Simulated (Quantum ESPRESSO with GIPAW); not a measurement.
# ¹⁵N powder pattern of RbBC₄N₄ at rest

RbBC₄N₄, tetragonal, space group I4₁/a (No. 88). The magnetic shielding tensors come from a GIPAW calculation (PBE, Quantum ESPRESSO), after the atoms had been relaxed in the given cell. The plot shows what the N site would give in a powder that doesn't spin, from the shielding tensor alone; couplings to other nuclei are left out, and 13 ppm of broadening is added. No reference line is used, so all values count from the isotropic shift.

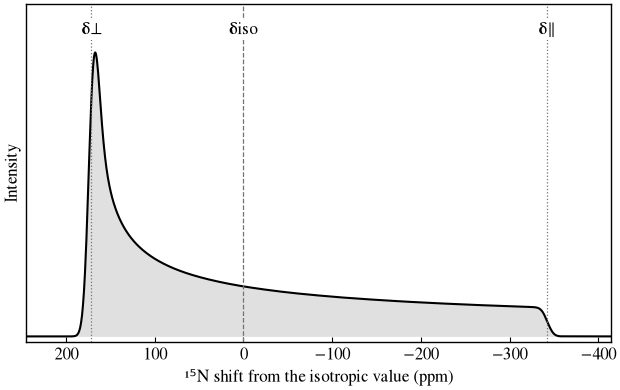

Each N atom has one C at 1.16 Å. Two of the three principal shifts nearly coincide, so the pattern has one high edge at δ⊥ = 171.4 ppm, where the field lies across the unique axis, and runs out at δ∥ = −342.7 ppm, where it lies along it. Far more crystallites have the axis across the field than along it, which is why the edge at δ⊥ is the high one. The span is 515.3 ppm and the skew 0.99. Fast spinning at the magic angle would gather all this into one line at zero, the mean of the three. The most shielded direction (δ₃₃) points along the short bond to C.

Wall times in the study that this comes from, which may hold more runs than are used here (PBE, RbBC4N4, 20 atoms, k-mesh 4×4×4, cutoff 55 Ry), all on 8 MPI ranks of Arm Neoverse V2, shared host:

| program | run | wall time |
| --- | --- | --- |
| Quantum ESPRESSO | SCF | 1.7 min |
| Quantum ESPRESSO's gipaw.x | NMR shieldings | 15 min |

Each time is that of one step. Some steps read the files of earlier runs, which need not all be listed here.

[This study's Quantum ESPRESSO runs used a patched development version (8.0dev).]
